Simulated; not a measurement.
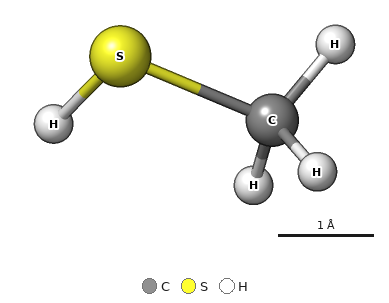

Fig. 1: The structure as given in the input (ball-and-stick view, seen at a tilt). Bond lengths as drawn: C–H 1.09 Å, C–S 1.81 Å and H–S 1.38 Å.

**Run report: CH4S, geometry relaxation**

System: CH4S.
Method: RKS PBE0-D4/def2-TZVP.

Figures and captions count atoms from 1; the log counts them from 0 in places.

**The input**
```yaml
crystal:
  periodic: [false, false, false]
  atoms:
    - {symbol: C, position_ang: [0.379486, 0.168438, 0.790048]}
    - {symbol: S, position_ang: [-1.292762, -0.461897, 0.499763]}
    - {symbol: H, position_ang: [0.842773, 0.300986, -0.190630]}
    - {symbol: H, position_ang: [0.964125, -0.541800, 1.377327]}
    - {symbol: H, position_ang: [0.347104, 1.126885, 1.311077]}
    - {symbol: H, position_ang: [-1.148319, -0.455792, -0.872320]}
basis:
  gaussian: {orbitals: def2-TZVP}
hamiltonian: {xc: pbe0, dispersion: d4}
relax: {f_tol: 0.005, max_steps: 200}
```

Launched with:
```bash
dft run in.yaml --threads 4 --pin off --events-out ev --progress --plain --max-ram 9574MiB
```

**Log**
```
Functional definition: PBE0
  name "PBE0"
  cite "Adamo & Barone, J. Chem. Phys. 110, 6158 (1999) doi:10.1063/1.478522"
  cite "Perdew, Burke & Ernzerhof, Phys. Rev. Lett. 77, 3865 (1996) doi:10.1103/PhysRevLett.77.3865"
  parent pbe
  parameter a = 0.25
  parameter kappa = 0.804
  parameter beta = 0.06672455060314922
  exchange = (1 - a)*pbe_x(kappa = kappa, mu = beta*pi^2/3) + a*exact_x
  correlation = pbe_c(beta = beta)
627 factors; their error is unknown
mean field evaluation 1: about -11929.4408 eV, gradient 4.0e1 eV
mean field evaluation 2: about -11927.7065 eV, gradient 4.5e1 eV
mean field evaluation 4: about -11933.0515 eV, gradient 1.0e0 eV
mean field evaluation 8: about -11933.0703 eV, gradient 2.5e-1 eV
mean field -11933.07038681 eV, -438.5322481895 hartree, gradient 4.2e-5 eV, S^2 0.000000; 0 other end points of the search recorded, 0 dependent functions left out
the calculation of the forces begins
reference -11933.07040884 eV, -438.5322489993 hartree; 13, 13 occupied and 79, 79 virtual orbitals, 627 factors
relax step   1: F+E_penalty+E_count = -11933.12664164 eV  Δ(F+E_penalty+E_count) = +0.000e0 eV  max|allowed force component| = 1.075e0 eV/Å  Δτ_max = 0.0000 Å  (23 SCF iters, accepted)
these checks for a lower state are left out or cut short: starts, cluster_reference, orbital_swaps, neighbouring_geometries, increment
627 factors; their error is unknown
mean field evaluation 16: about -11933.0666 eV, gradient 2.8e0 eV
mean field -11933.10732128 eV, -438.5336055063 hartree, gradient 1.0e-5 eV, S^2 0.000000; 0 other end points of the search recorded, 0 dependent functions left out
[... from here on the field's lines of each further geometry are left out, up to the last ...]
relax step   2: F+E_penalty+E_count = -11933.16337181 eV  Δ(F+E_penalty+E_count) = -3.673e-2 eV  max|allowed force component| = 4.441e-1 eV/Å  Δτ_max = 0.0963 Å  (28 SCF iters, accepted)
relax step   3: F+E_penalty+E_count = -11933.16939827 eV  Δ(F+E_penalty+E_count) = -6.026e-3 eV  max|allowed force component| = 1.043e-1 eV/Å  Δτ_max = 0.0213 Å  (28 SCF iters, accepted)
relax step   4: F+E_penalty+E_count = -11933.16973758 eV  Δ(F+E_penalty+E_count) = -3.393e-4 eV  max|allowed force component| = 7.347e-3 eV/Å  Δτ_max = 0.0074 Å  (29 SCF iters, accepted)
relax step   5: F+E_penalty+E_count = -11933.16975470 eV  Δ(F+E_penalty+E_count) = -1.713e-5 eV  max|allowed force component| = 3.680e-3 eV/Å  Δτ_max = 0.0023 Å  (29 SCF iters, accepted)
relax step   6: F+E_penalty+E_count = -11933.17009666 eV  Δ(F+E_penalty+E_count) = -3.420e-4 eV  max|allowed force component| = 6.544e-2 eV/Å  Δτ_max = 0.0338 Å  (28 SCF iters, accepted)
relax step   7: F+E_penalty+E_count = -11933.17108357 eV  Δ(F+E_penalty+E_count) = -9.869e-4 eV  max|allowed force component| = 1.999e-1 eV/Å  Δτ_max = 0.0768 Å  (27 SCF iters, accepted)
relax step   8: F+E_penalty+E_count = -11933.17369368 eV  Δ(F+E_penalty+E_count) = -2.610e-3 eV  max|allowed force component| = 4.954e-1 eV/Å  Δτ_max = 0.0742 Å  (26 SCF iters, accepted)
relax step   9: F+E_penalty+E_count = -11933.21098429 eV  Δ(F+E_penalty+E_count) = -3.729e-2 eV  max|allowed force component| = 1.300e-1 eV/Å  Δτ_max = 0.2000 Å  (32 SCF iters, accepted)
relax step  10: F+E_penalty+E_count = -11933.22282316 eV  Δ(F+E_penalty+E_count) = -1.184e-2 eV  max|allowed force component| = 1.857e-1 eV/Å  Δτ_max = 0.1441 Å  (27 SCF iters, accepted)
relax step  11: F+E_penalty+E_count = -11933.22221284 eV  Δ(F+E_penalty+E_count) = +6.103e-4 eV  max|allowed force component| = 1.340e-1 eV/Å  Δτ_max = 0.0627 Å  (27 SCF iters, rejected (line search))
relax step  12: F+E_penalty+E_count = -11933.22432819 eV  Δ(F+E_penalty+E_count) = -1.505e-3 eV  max|allowed force component| = 1.059e-2 eV/Å  Δτ_max = 0.0313 Å  (27 SCF iters, accepted)
relax step  13: F+E_penalty+E_count = -11933.22436412 eV  Δ(F+E_penalty+E_count) = -3.593e-5 eV  max|allowed force component| = 2.208e-2 eV/Å  Δτ_max = 0.0144 Å  (28 SCF iters, accepted)
relax step  14: F+E_penalty+E_count = -11933.22438083 eV  Δ(F+E_penalty+E_count) = -1.671e-5 eV  max|allowed force component| = 7.179e-3 eV/Å  Δτ_max = 0.0024 Å  (29 SCF iters, accepted)
the calculation of the forces begins
reference -11933.16830673 eV, -438.5358466803 hartree; 13, 13 occupied and 79, 79 virtual orbitals, 627 factors
relax step  15: F+E_penalty+E_count = -11933.22438526 eV  Δ(F+E_penalty+E_count) = -4.438e-6 eV  max|allowed force component| = 5.521e-4 eV/Å  Δτ_max = 0.0007 Å  (21 SCF iters, accepted)
627 factors; their error is unknown
mean field evaluation 128: about -11933.1683 eV, gradient 2.4e-4 eV
```

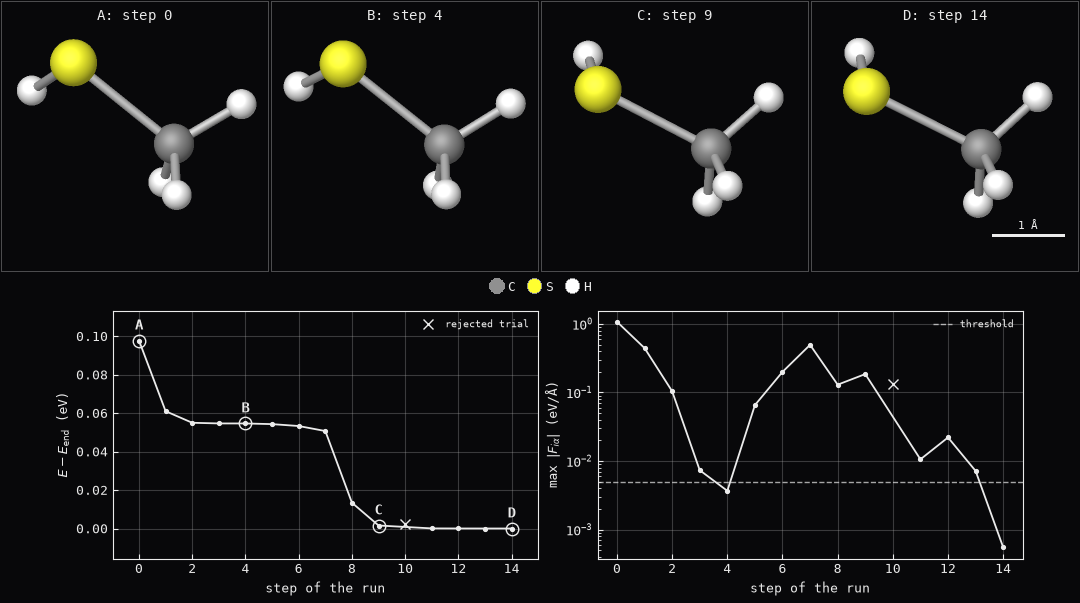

Fig. 2: Frames of the relaxation (ball-and-stick view, seen at a tilt) above the curves, on which the letters mark them (the first geometry is step 0 here and step 1 in the log).

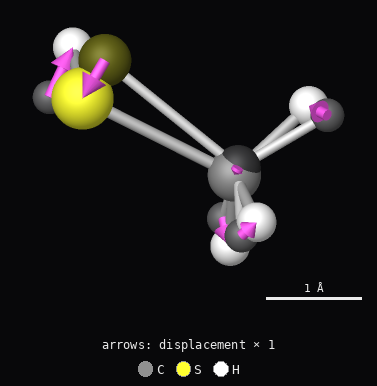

Fig. 3: Start (faint) and end (solid) with the displacements as pink arrows, at true length (ball-and-stick view, seen at a tilt). The two geometries are laid on each other by the best rigid fit. The atom that moves furthest after the best rigid fit is H6 (0.58 Å). By element the largest moves are H 0.58 Å, S 0.47 Å, C 0.09 Å. Among the contacts that change: S2–H6 1.380 → 1.342 Å, C1–S2 1.811 → 1.806 Å. Among the angles that change: S2–C1–H3 106.9° → 111.5°, S2–C1–H4 110.8° → 106.2°, C1–S2–H6 93.5° → 97.1°. Over 14 geometry steps the energy falls by 0.098 eV. The largest force component goes from 1.1 to 0.00055 eV/Å. The line search rejected the trial step at point 10 (counted from 0) and went back. (Atoms are counted from 1 in the order of the input.)

```
mean field -11933.16828480 eV, -438.5358458746 hartree, gradient 1.0e-5 eV, S^2 0.000000; 1 other end points of the search recorded, 0 dependent functions left out
the calculation of the forces begins
reference -11933.16830673 eV, -438.5358466803 hartree; 13, 13 occupied and 79, 79 virtual orbitals, 627 factors
Total energy: -11933.22440719 eV, -438.5379083341 hartree
Atom 0 at     0.427658     0.120827     0.734684 Å, force    -0.000079    -0.000294    -0.000096 eV/Å
Atom 1 at    -1.060708    -0.821040     0.334870 Å, force     0.000334     0.000552     0.000119 eV/Å
Atom 2 at     1.121399     0.147379    -0.104708 Å, force    -0.000019     0.000021     0.000217 eV/Å
Atom 3 at     0.904959    -0.402749     1.563097 Å, force     0.000006     0.000165    -0.000157 eV/Å
Atom 4 at     0.185791     1.132791     1.057169 Å, force    -0.000109    -0.000316    -0.000011 eV/Å
Atom 5 at    -1.486693    -0.040387    -0.669846 Å, force    -0.000133    -0.000128    -0.000071 eV/Å
Dipole moment:     0.206556     0.255931    -0.050663 e Å
```

**Trajectory as extended XYZ (Å, eV, eV/Å), 15 frames, from step=1 to step=15**
```
6
Properties=species:S:1:pos:R:3:forces:R:3 step=1 energy=-11933.12664
C     0.3795    0.1684    0.7900    0.1746   0.0637  -0.0594
S    -1.2928   -0.4619    0.4998    0.1203   0.0068  -1.0752
H     0.8428    0.3010   -0.1906    0.1244   0.0558   0.3008
H     0.9641   -0.5418    1.3773   -0.0388   0.0271  -0.0663
H     0.3471    1.1269    1.3111   -0.0103  -0.0503  -0.0622
H    -1.1483   -0.4558   -0.8723   -0.3702  -0.1031   0.9623
6
Properties=species:S:1:pos:R:3:forces:R:3 step=2 energy=-11933.16337
C     0.3942    0.1737    0.7863    0.0423   0.0116  -0.1709
S    -1.2801   -0.4586    0.4728   -0.0128  -0.0167  -0.3040
H     0.9099    0.3264   -0.1618   -0.0004   0.0024   0.0885
H     0.9611   -0.5403    1.3837   -0.0516  -0.0275  -0.0285
H     0.3455    1.1244    1.3172   -0.0550  -0.0146  -0.0292
H    -1.2382   -0.4887   -0.8830    0.0775   0.0448   0.4441
6
Properties=species:S:1:pos:R:3:forces:R:3 step=3 energy=-11933.16940
C     0.3930    0.1730    0.7798    0.0133   0.0054  -0.0333
S    -1.2817   -0.4598    0.4753    0.0126  -0.0001  -0.0825
H     0.9155    0.3281   -0.1627   -0.0228  -0.0083   0.0283
H     0.9540   -0.5440    1.3783   -0.0107  -0.0022  -0.0081
H     0.3375    1.1224    1.3113   -0.0085  -0.0056  -0.0087
H    -1.2258   -0.4829   -0.8667    0.0162   0.0108   0.1043
6
Properties=species:S:1:pos:R:3:forces:R:3 step=4 energy=-11933.16974
C     0.3924    0.1725    0.7789    0.0006   0.0028  -0.0002
S    -1.2814   -0.4610    0.4756    0.0069  -0.0007  -0.0048
H     0.9136    0.3266   -0.1634   -0.0073  -0.0040   0.0053
H     0.9530   -0.5444    1.3775   -0.0013   0.0020  -0.0012
H     0.3357    1.1224    1.3092    0.0017  -0.0019  -0.0018
H    -1.2209   -0.4793   -0.8625   -0.0006   0.0017   0.0026
6
Properties=species:S:1:pos:R:3:forces:R:3 step=5 energy=-11933.16976
C     0.3924    0.1723    0.7791   -0.0024   0.0032   0.0006
S    -1.2807   -0.4627    0.4755    0.0037  -0.0030   0.0009
H     0.9131    0.3254   -0.1634   -0.0004  -0.0024   0.0006
H     0.9534   -0.5438    1.3783   -0.0011   0.0004   0.0002
H     0.3353    1.1227    1.3082    0.0016  -0.0002  -0.0006
H    -1.2211   -0.4770   -0.8624   -0.0014   0.0020  -0.0018
6
Properties=species:S:1:pos:R:3:forces:R:3 step=6 energy=-11933.17010
C     0.3929    0.1684    0.7809   -0.0314   0.0149   0.0084
S    -1.2698   -0.4886    0.4753   -0.0184  -0.0306   0.0152
H     0.9100    0.3079   -0.1634    0.0654   0.0088  -0.0400
H     0.9585   -0.5338    1.3911   -0.0043  -0.0134   0.0110
H     0.3280    1.1266    1.2940    0.0016   0.0120   0.0076
H    -1.2272   -0.4437   -0.8626   -0.0130   0.0083  -0.0022
6
Properties=species:S:1:pos:R:3:forces:R:3 step=7 energy=-11933.17108
C     0.3943    0.1598    0.7842   -0.0877   0.0410   0.0381
S    -1.2449   -0.5475    0.4738   -0.0296  -0.0381  -0.1610
H     0.9061    0.2694   -0.1630    0.1968   0.0281  -0.1067
H     0.9690   -0.5115    1.4200   -0.0267  -0.0213   0.0175
H     0.3108    1.1351    1.2615   -0.0008   0.0043   0.0123
H    -1.2429   -0.3685   -0.8613   -0.0521  -0.0140   0.1999
6
Properties=species:S:1:pos:R:3:forces:R:3 step=8 energy=-11933.17369
C     0.3978    0.1518    0.7832   -0.1015   0.0686   0.0372
S    -1.2207   -0.6038    0.4692    0.0155   0.0595  -0.4477
H     0.9220    0.2388   -0.1606    0.2038   0.0156  -0.0737
H     0.9744   -0.4906    1.4487   -0.0660  -0.0015  -0.0065
H     0.2901    1.1409    1.2299    0.0059  -0.0436  -0.0046
H    -1.2712   -0.3002   -0.8550   -0.0576  -0.0986   0.4954
6
Properties=species:S:1:pos:R:3:forces:R:3 step=9 energy=-11933.21098
C     0.4118    0.1387    0.7584   -0.0629  -0.0235  -0.0365
S    -1.1406   -0.7314    0.4158    0.0792   0.0693  -0.1246
H     1.0291    0.1879   -0.1369    0.0262  -0.0246   0.0106
H     0.9416   -0.4453    1.5101   -0.0081   0.0095   0.0250
H     0.2345    1.1421    1.1437   -0.0080  -0.0003  -0.0044
H    -1.3840   -0.1552   -0.7759   -0.0264  -0.0303   0.1300
6
Properties=species:S:1:pos:R:3:forces:R:3 step=10 energy=-11933.22282
C     0.4192    0.1226    0.7387    0.1857   0.1140   0.0470
S    -1.0749   -0.8010    0.3569   -0.1253  -0.0800  -0.0492
H     1.0989    0.1553   -0.1133   -0.0168  -0.0097   0.0256
H     0.9144   -0.4117    1.5512   -0.0282   0.0106  -0.0223
H     0.1959    1.1350    1.0775   -0.0033  -0.0330  -0.0161
H    -1.4611   -0.0635   -0.6958   -0.0120  -0.0020   0.0149
6
Properties=species:S:1:pos:R:3:forces:R:3 step=11 energy=-11933.22221 accepted=F
C     0.4340    0.1231    0.7379   -0.0788   0.0078  -0.1340
S    -1.0497   -0.8220    0.3211   -0.0403  -0.0825   0.0856
H     1.1297    0.1440   -0.0999    0.0347   0.0263   0.0275
H     0.9013   -0.4039    1.5697   -0.0048   0.0103  -0.0006
H     0.1892    1.1368    1.0537    0.0092  -0.0198   0.0142
H    -1.5122   -0.0412   -0.6672    0.0800   0.0580   0.0073
6
Properties=species:S:1:pos:R:3:forces:R:3 step=12 energy=-11933.22433
C     0.4263    0.1220    0.7360    0.0106   0.0018   0.0063
S    -1.0654   -0.8159    0.3408   -0.0029  -0.0049  -0.0025
H     1.1155    0.1494   -0.1071    0.0005   0.0001   0.0015
H     0.9076   -0.4053    1.5599   -0.0043   0.0026  -0.0031
H     0.1887    1.1336    1.0630   -0.0007  -0.0018  -0.0035
H    -1.4803   -0.0469   -0.6774   -0.0032   0.0022   0.0014
6
Properties=species:S:1:pos:R:3:forces:R:3 step=13 energy=-11933.22436
C     0.4277    0.1206    0.7344    0.0111  -0.0003   0.0058
S    -1.0593   -0.8224    0.3340   -0.0157   0.0153  -0.0221
H     1.1224    0.1466   -0.1044   -0.0021   0.0025   0.0036
H     0.9044   -0.4022    1.5638   -0.0015   0.0046  -0.0045
H     0.1850    1.1328    1.0560    0.0015  -0.0045  -0.0015
H    -1.4878   -0.0386   -0.6685    0.0066  -0.0175   0.0186
6
Properties=species:S:1:pos:R:3:forces:R:3 step=14 energy=-11933.22438
C     0.4278    0.1204    0.7347   -0.0034   0.0072  -0.0023
S    -1.0610   -0.8209    0.3348    0.0027  -0.0029   0.0003
H     1.1217    0.1475   -0.1045   -0.0007  -0.0020  -0.0027
H     0.9054   -0.4024    1.5632   -0.0013  -0.0043   0.0028
H     0.1853    1.1323    1.0568    0.0018   0.0017   0.0013
H    -1.4869   -0.0401   -0.6698    0.0010   0.0004   0.0005
6
Properties=species:S:1:pos:R:3:forces:R:3 step=15 energy=-11933.22438
C     0.4277    0.1208    0.7347   -0.0001  -0.0003  -0.0001
S    -1.0607   -0.8210    0.3349    0.0003   0.0006   0.0001
H     1.1214    0.1474   -0.1047    0.0000   0.0000   0.0002
H     0.9050   -0.4027    1.5631    0.0000   0.0002  -0.0002
H     0.1858    1.1328    1.0572   -0.0001  -0.0003   0.0000
H    -1.4867   -0.0404   -0.6698   -0.0001  -0.0001  -0.0001
```

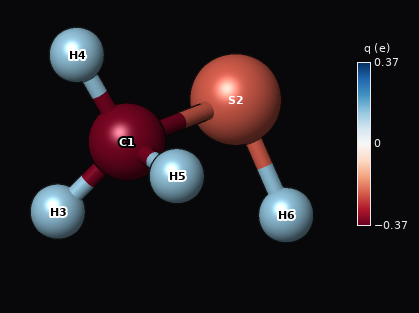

Fig. 4: Mulliken charges, as the colour of each atom (ball-and-stick view, seen at a tilt; atoms are numbered from 1 in the order of the input; Mulliken charges depend strongly on the basis). By element: C −0.35, S −0.22 and H +0.14 e.

**Summary**

- outcome: converged
- total energy: −11933.2244 eV
- mean-field energy: −11933.1683 eV
- dispersion energy: −0.0561 eV
- SCF solution under orbital rotations: stable
- largest force (length of the vector) at the end: 0.001 eV/Å
- dipole moment: 1.60 D
- hardware: 4 threads of Intel Xeon, 31 GiB of memory available, shared host
- wall time: 6 s (CPU time 18 s)
- peak memory: 0.44 GiB
